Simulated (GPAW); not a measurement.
## GaAs (P6_3mc): G0W0 on several meshes in GPAW

Aim: the GW shift of GaAs (P6_3mc) against the k mesh.

Method: LDA and many-body steps on it, plane waves, in GPAW 26.7.0.

## Step 1: The starting structure

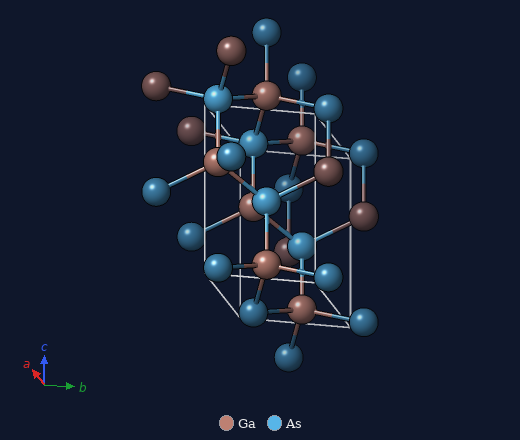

The cell as given, from a free direction (gallium pink, arsenic blue). 2×1×1 cells are drawn. Some periodic images of atoms are drawn too.

Coordinates:

```xyz
4
Lattice="3.9936 0.0000 0.0000 -1.9968 3.4586 0.0000 0.0000 0.0000 6.5861" Properties=species:S:1:pos:R:3 pbc="T T T"
Ga    0.0000    2.3057    6.5861
Ga    1.9968    1.1529    3.2931
As    0.0000    2.3057    2.4633
As    1.9968    1.1529    5.7564
```

The cell and positions are those that the Materials Project relaxed with its own functionals (PBE, PBE+U or r2SCAN), kept fixed. This is not the form that GaAs usually takes at ambient conditions.

## Step 2: Empty states on the mesh, 3×3×2 mesh, 428 bands

This step: GPAW 26.7.0; DFT, LDA, plane waves, PAW.

The sums over transitions need many empty states on a uniform mesh; this step solves for them.

File run.py:

```python
import json
import numpy as np
from gpaw.mpi import world
from gpaw import GPAW

calc = GPAW('gs.gpw').fixed_density(kpts={'size': (3, 3, 2), 'gamma': True},
    parallel={'domain': 1, 'band': 1},
    txt='nscf.txt')
calc.diagonalize_full_hamiltonian(nbands=428)
calc.write('full.gpw', mode='all')
res = {}
kpts = calc.get_ibz_k_points()
res['kpts'] = kpts
res['eigenvalues'] = [calc.get_eigenvalues(kpt=k) for k in range(len(kpts))]
res['n_electrons'] = calc.get_number_of_electrons()

if world.rank == 0:
    with open('result.json', 'w') as f:
        json.dump(res, f, default=lambda x: x.tolist())
```

On the command line:

```bash
$ mpirun -n 4 gpaw python run.py
```

Numbers of over 12 decimals in the logs are rounded to 6 here.

The program printed:

```text
Diagonalizing LCAO Hamiltonian
Converting LCAO to pw mode
convergence criteria:
- Maximum integral of absolute [eigenst]ate change: 4e-08 eV^2 / valence electron
maximum number of iterations: 100

SCF iterations
|iter     |     time |      energy | eigst |  dens |
|iter:   1|  |             | +0.29 |       |
|iter:   2|  |             | -1.47 |       |
|iter:   3|  |             | -3.07 |       |
|iter:   4|  |             | -4.18 |       |
|iter:   5|  |             | -5.43 |       |
|iter:   6|  |             | -6.39 |       |
|iter:   7|  |             | -7.50c|       |
SCF steps: 7
  __  _  _
 | _ |_)|_||  |
 |__||  | ||/\| - 26.7.0

Input parameters:
  mode=PW(ecut=450.000000),
  convergence={'density': 1e-06, 'bands': -3},
  gpts=array([20, 20, 35]),
  kpts=MonkhorstPack(size=(3, 3, 2), gamma=True),
  maxiter=100,
  nbands=16,
  occupations=Occupations(name='fermi-dirac', width=0.001, fixmagmom=False),
  parallel={'domain': 1, 'band': 1},
  xc=XC(name='LDA')
Matrix size: 1967x1967
# Writing to full.gpw (mode='all')
  [... matrices ...]

timing:  # [seconds]
  Total: 19.406  # ━━━━━━━━━━━━━━━━━━━━━━━━━━━━━━━━━━━━━━━━━━━━━━━━━━━━━━━━━━
```

It took 23 s on 4 MPI ranks of Arm Neoverse V1, shared host; peak memory 1.6 GiB.

This step gave:

| Property | Result |
| --- | --- |
| gap | 0.3115 eV |
| k of the valence top | 0, 0, 0 |
| k of the conduction bottom | 0, 0, 0 |
| least direct gap | 0.3115 eV |
| k points computed | 6 |
| lowest point of the top converged band, above the valence top | 150.2997 eV |

On this mesh the gap is 0.312 eV.

## Step 3: 3×3×2

Now the one-shot GW correction: screening in the RPA, then the self-energy of the levels asked for.

This step: G0W0 on LDA, plane waves, PAW.

File run.py:

```python
import json
import numpy as np
from gpaw.mpi import world
from gpaw.response.g0w0 import G0W0

gw = G0W0('full.gpw',
    filename='gw',
    kpts=[0],
    bands=(6, 10),
    ecut=48,
    nbands=68,
    integrate_gamma='WS',
    ppa=True)
gw.calculate()
res = {mode: {k: v for k, v in r.items() if k != 'sigma_eskwn'}
       for mode, r in gw.all_results.items()}

if world.rank == 0:
    with open('result.json', 'w') as f:
        json.dump(res, f, default=lambda x: x.tolist())
```

On the command line:

```bash
$ mpirun -n 4 gpaw python run.py
```

The program printed:

```text
Using integrator: PointIntegrator
FrequencyGridDescriptor(from 0.000+0.000j to 0.000+27.211j eV, 2 points)
Nonperiodic BCs:  [False False False]
Using integrator: PointIntegrator
FrequencyGridDescriptor(from 0.000+0.000j to 0.000+27.211j eV, 2 points)
Nonperiodic BCs:  [False False False]
  ___  _ _ _
 |   || | | |
 | | || | | |
 |__ ||_____|
 |___|

BZ k-points: Symmetries present (total): 6

  [... matrices ...]
18 k-points: 3 x 3 x 2 Monkhorst-Pack grid + [0.000000,0.000000,1/4]
6 k-points in the irreducible part of the Brillouin zone
       k-points in crystal coordinates                weights
   0:     0.00000000    0.00000000    0.00000000          1/18
   1:     0.00000000    0.00000000    0.50000000          1/18
   2:     0.33333333    0.00000000    0.00000000          6/18
   3:     0.33333333    0.00000000    0.50000000          6/18
   4:     0.33333333    0.33333333    0.00000000          2/18
   5:     0.33333333    0.33333333    0.50000000          2/18

Distributing spins, k-points and bands (1 x 1 x 4) over 4 processes
Number of blocks: 1

Quasi particle states:
k-points (IBZ indices): [0]
Band range: (6, 10)
  [... matrices ...]
Computational parameters:
Plane wave cut-off: 48 eV
Number of bands: 68
Coulomb cutoff: None
Broadening: 0.1 eV

fxc modes: GW
Kernel: RPA
Using Godby-Needs plasmon-pole approximation:
  Fitting energy: i*E0, E0 = 1.000 Hartree
Summing all q:

Calculating screened Coulomb potential
No Coulomb truncation
FrequencyGridDescriptor(from 0.000+0.000j to 0.000+27.211j eV, 2 points)
Removing empty qpoint cache files...

Calculating chi0 body with:
    Ground state adapter containing:
    Number of spins: 1
    Number of kpoints: 18
    Number of irreducible kpoints: 6
    Number of completely occupied states: 8
    Number of partially occupied states: 8
    Occupied states memory: 1.708984375 M / cpu

    Linear response parametrization:
    q_c: [0.0, 0.0, 0.0]
    Number of frequency points: 2
    Planewave cutoff: 48.0
    Number of bands: 68
    Number of planewaves: 67
    Broadening (eta): 1e-06
    comm.size: 4
    kncomm.size: 4
    blockcomm.size: 1

    Memory estimate of potentially large arrays:
        chi0_wGG: 0.136993 M / cpu
Integrating chi0 body.

Symmetries of q_c:
    Direct symmetries (Uq -> q): 6
    Indirect symmetries (TUq -> q): 6
In total 12 allowed symmetries.

  [... matrices ...]
6 groups of equivalent kpoints. 66.666667% reduction.

Integral kind: response function
Integrating chi0 head and wings.

Symmetries of q_c:
    Direct symmetries (Uq -> q): 6
    Indirect symmetries (TUq -> q): 6
In total 12 allowed symmetries.

  [... matrices ...]
6 groups of equivalent kpoints. 66.666667% reduction.

Integral kind: response function wings

Calculating chi0 body with:
    Ground state adapter containing:
    Number of spins: 1
    Number of kpoints: 18
    Number of irreducible kpoints: 6
    Number of completely occupied states: 8
    Number of partially occupied states: 8
    Occupied states memory: 1.708984375 M / cpu

[... the further q-points ...]

Results:
f:      Occupation numbers
eps:     KS-eigenvalues [eV]
vxc:     KS vxc [eV]
exx:     Exact exchange [eV]
sigma:   Self-energies [eV]
dsigma:  Self-energy derivatives
Z:       Renormalization factors
qp:      QP-energies [eV]

k-point 0 (0): (0.000, 0.000, 0.000)                GW
band       f     eps     vxc     exx   sigma  dsigma       Z      qp
                                                                   GW
   6   1.000   4.644 -15.253 -16.772   1.914  -0.263   0.792   4.957
   7   1.000   4.644 -15.253 -16.772   1.914  -0.263   0.792   4.957
   8   0.000   4.956 -16.677 -11.890  -2.982  -0.254   0.797   6.394
   9   0.000   5.239 -13.847  -9.165  -3.367  -0.254   0.798   6.288
```

Run time: 6.9 s. Hardware: 4 MPI ranks; peak memory 0.99 GiB; 27 s of CPU time.

Numbers from this step:

- G0W0 gap on the points computed: 1.331 eV
- least direct G0W0 gap on the computed points: 1.331 eV
- Z at the valence top: 0.7917
- Z at the conduction bottom: 0.7976
- starting gap on the mesh: 0.3115 eV
- k of the valence top: 0, 0, 0
- k of the conduction bottom: 0, 0, 0

The gap on the mesh goes from 0.31 eV to 1.33 eV, a correction of +1.02 eV.

## Step 4: Empty states on the mesh, 6×6×4 mesh, 78 bands

This step: DFT, LDA, plane waves, PAW.

File run.py:

```python
import json
import numpy as np
from gpaw.mpi import world
from gpaw import GPAW

calc = GPAW('gs.gpw').fixed_density(kpts={'size': (6, 6, 4), 'gamma': True},
    nbands=91,
    convergence={'bands': 78},
    txt='nscf.txt')
calc.write('full.gpw', mode='all')
res = {}
kpts = calc.get_ibz_k_points()
res['kpts'] = kpts
res['eigenvalues'] = [calc.get_eigenvalues(kpt=k) for k in range(len(kpts))]
res['n_electrons'] = calc.get_number_of_electrons()

if world.rank == 0:
    with open('result.json', 'w') as f:
        json.dump(res, f, default=lambda x: x.tolist())
```

On the command line:

```bash
$ mpirun -n 4 gpaw python run.py
```

The program printed:

```text
Diagonalizing LCAO Hamiltonian
Converting LCAO to pw mode
convergence criteria:
- Maximum integral of absolute [eigenst]ate change: 4e-08 eV^2 / valence electron
maximum number of iterations: 100

SCF iterations
|iter     |     time |      energy | eigst |  dens |
|iter:   1|  |             | +4.05 |       |
|iter:   2|  |             | +2.79 |       |
|iter:   3|  |             | +1.64 |       |
[...]
|iter:  10|  |             | -6.05 |       |
|iter:  11|  |             | -6.85 |       |
|iter:  12|  |             | -7.49c|       |
SCF steps: 12
  __  _  _
 | _ |_)|_||  |
 |__||  | ||/\| - 26.7.0

Input parameters:
  mode=PW(ecut=450.000000),
  convergence={'bands': 78},
  gpts=array([20, 20, 35]),
  kpts=MonkhorstPack(size=(6, 6, 4), gamma=True),
  maxiter=100,
  nbands=91,
  occupations=Occupations(name='fermi-dirac', width=0.001, fixmagmom=False),
  parallel={},
  xc=XC(name='LDA')
# Writing to full.gpw (mode='all')
  [... matrices ...]

timing:  # [seconds]
  Total: 0.057  # ━━━━━━━━━━━━━━━━━━━━━━━━━━━━━━━━━━━━━━━━━━━━━━━━━━━━━━━━━━━
```

The job ended after 24 s (4 MPI ranks; peak memory 0.76 GiB).

This step gave:

| Quantity | Value |
| --- | --- |
| gap | 0.3115 eV |
| k of the valence top | 0, 0, 0 |
| k of the conduction bottom | 0, 0, 0 |
| least direct gap | 0.3115 eV |
| k points computed | 24 |
| lowest point of the top converged band, above the valence top | 39.46 eV |

On this mesh the gap is 0.312 eV.

## Step 5: 6×6×4

This step: G0W0 on LDA, plane waves, PAW.

File run.py:

```python
import json
import numpy as np
from gpaw.mpi import world
from gpaw.response.g0w0 import G0W0

gw = G0W0('full.gpw',
    filename='gw',
    kpts=[0],
    bands=(6, 10),
    ecut=48,
    nbands=68,
    integrate_gamma='WS',
    ppa=True)
gw.calculate()
res = {mode: {k: v for k, v in r.items() if k != 'sigma_eskwn'}
       for mode, r in gw.all_results.items()}

if world.rank == 0:
    with open('result.json', 'w') as f:
        json.dump(res, f, default=lambda x: x.tolist())
```

On the command line:

```bash
$ mpirun -n 4 gpaw python run.py
```

The program printed:

```text
Using integrator: PointIntegrator
FrequencyGridDescriptor(from 0.000+0.000j to 0.000+27.211j eV, 2 points)
Nonperiodic BCs:  [False False False]
Using integrator: PointIntegrator
FrequencyGridDescriptor(from 0.000+0.000j to 0.000+27.211j eV, 2 points)
Nonperiodic BCs:  [False False False]
  ___  _ _ _
 |   || | | |
 | | || | | |
 |__ ||_____|
 |___|

BZ k-points: Symmetries present (total): 6

  [... matrices ...]
144 k-points: 6 x 6 x 4 Monkhorst-Pack grid + [1/12,1/12,1/8]
24 k-points in the irreducible part of the Brillouin zone
       k-points in crystal coordinates                weights
   0:     0.00000000    0.00000000    0.00000000          1/144
   1:     0.00000000    0.00000000    0.25000000          2/144
   2:     0.00000000    0.00000000    0.50000000          1/144
[...]
9:     0.33333333   -0.16666667    0.50000000          6/144
          ...
  23:     0.50000000    0.50000000    0.50000000          3/144

Distributing spins, k-points and bands (1 x 1 x 4) over 4 processes
Number of blocks: 1

Quasi particle states:
k-points (IBZ indices): [0]
Band range: (6, 10)
  [... matrices ...]
Computational parameters:
Plane wave cut-off: 48 eV
Number of bands: 68
Coulomb cutoff: None
Broadening: 0.1 eV

fxc modes: GW
Kernel: RPA
Using Godby-Needs plasmon-pole approximation:
  Fitting energy: i*E0, E0 = 1.000 Hartree
Summing all q:

Calculating screened Coulomb potential
No Coulomb truncation
FrequencyGridDescriptor(from 0.000+0.000j to 0.000+27.211j eV, 2 points)
Removing empty qpoint cache files...

Calculating chi0 body with:
    Ground state adapter containing:
    Number of spins: 1
    Number of kpoints: 144
    Number of irreducible kpoints: 24
    Number of completely occupied states: 8
    Number of partially occupied states: 8
    Occupied states memory: 1.708984375 M / cpu

    Linear response parametrization:
    q_c: [1.3877787807814457e-17, 1.3877787807814457e-17, 0.0]
    Number of frequency points: 2
    Planewave cutoff: 48.0
    Number of bands: 68
    Number of planewaves: 67
    Broadening (eta): 1e-06
    comm.size: 4
    kncomm.size: 4
    blockcomm.size: 1

    Memory estimate of potentially large arrays:
        chi0_wGG: 0.136993 M / cpu
Integrating chi0 body.

Symmetries of q_c:
    Direct symmetries (Uq -> q): 6
    Indirect symmetries (TUq -> q): 6
In total 12 allowed symmetries.

  [... matrices ...]
24 groups of equivalent kpoints. 83.333333% reduction.

Integral kind: response function
Integrating chi0 head and wings.

Symmetries of q_c:
    Direct symmetries (Uq -> q): 6
    Indirect symmetries (TUq -> q): 6
In total 12 allowed symmetries.

  [... matrices ...]
24 groups of equivalent kpoints. 83.333333% reduction.

Integral kind: response function wings

Calculating chi0 body with:
    Ground state adapter containing:
    Number of spins: 1
    Number of kpoints: 144
    Number of irreducible kpoints: 24
    Number of completely occupied states: 8
    Number of partially occupied states: 8
[... the further q-points ...]

Results:
f:      Occupation numbers
eps:     KS-eigenvalues [eV]
vxc:     KS vxc [eV]
exx:     Exact exchange [eV]
sigma:   Self-energies [eV]
dsigma:  Self-energy derivatives
Z:       Renormalization factors
qp:      QP-energies [eV]

k-point 0 (0): (0.000, 0.000, 0.000)                GW
band       f     eps     vxc     exx   sigma  dsigma       Z      qp
                                                                   GW
   6   1.000   4.644 -15.253 -16.259   1.451  -0.271   0.787   4.995
   7   1.000   4.644 -15.253 -16.259   1.451  -0.271   0.787   4.995
   8   0.000   4.956 -16.677 -12.539  -2.359  -0.258   0.795   6.370
   9   0.000   5.239 -13.847  -9.762  -2.840  -0.258   0.795   6.229
```

The job ended after 68 s (4 MPI ranks; peak memory 1 GiB; 4.5 min of CPU time).

This step gave:

```yaml
g0w0_gap_on_the_points_computed: 1.234 eV
least_direct_g0w0_gap_on_the_computed_points: 1.234 eV
z_at_the_valence_top: 0.7867
z_at_the_conduction_bottom: 0.7949
starting_gap_on_the_mesh: 0.3115 eV
k_of_the_valence_top: 0, 0, 0
k_of_the_conduction_bottom: 0, 0, 0
```

Against G0W0 in GPAW (3×3×2 mesh, 68 bands, screening to 48 eV, Godby-Needs plasmon pole), the gap moves by −0.096 eV.

## Step 6: The runs together

Times are wall times on 4 MPI ranks of Arm Neoverse V1, shared host, good to a factor of about two.

```tsv
run	mesh	bands	screening cutoff (eV)	DFT gap (eV)	gap on the mesh (eV)	direct (eV)	time
3×3×2	3×3×2	68	48	0.312	1.331	1.331	6.9 s
6×6×4	6×6×4	68	48	0.312	1.234	1.234	68 s
```

## Step 7: Results

```yaml
3x3x2: 1.331 eV
6x6x4: 1.234 eV
known_limits: not at the basis limit; no spin-orbit coupling; coarse k mesh
```

In words: 6×6×4: −0.096 eV against 3×3×2. Bands and cutoff are finite, so the gap is not at the basis limit. The miss can reach some tenths of an eV and take either sign; the mesh is an error of its own. These stock PAW sets were not made for GW; the filled d or f shell of As and Ga lies in the frozen core, which bears on start and correction. In the G0W0 runs levels were corrected at 1 k point alone, so a gap called «on the mesh» is the least over those, and an edge elsewhere would be missed. The 3×3×2 mesh is coarse for this cell, which bears on the long-range parts of exchange and screening. The many-body steps are scalar-relativistic: spin-orbit coupling is not in them.

[Paths, hosts, dates, memory and timing lines, banners, echoed tables and standing remarks are left out of the program output.]

[Logs are printed without paths, hosts, clocks, repeated set-up lines and the standing remarks that a program may print on its own settings, such as how far it seeks lower states.]

[Runs of the session that timed out or met a known fault of the program may be left out.]

[Hosts, paths, dates, database ids (printed as entryN), source tags and the programs' standing remarks are cut or masked in the printed files.]
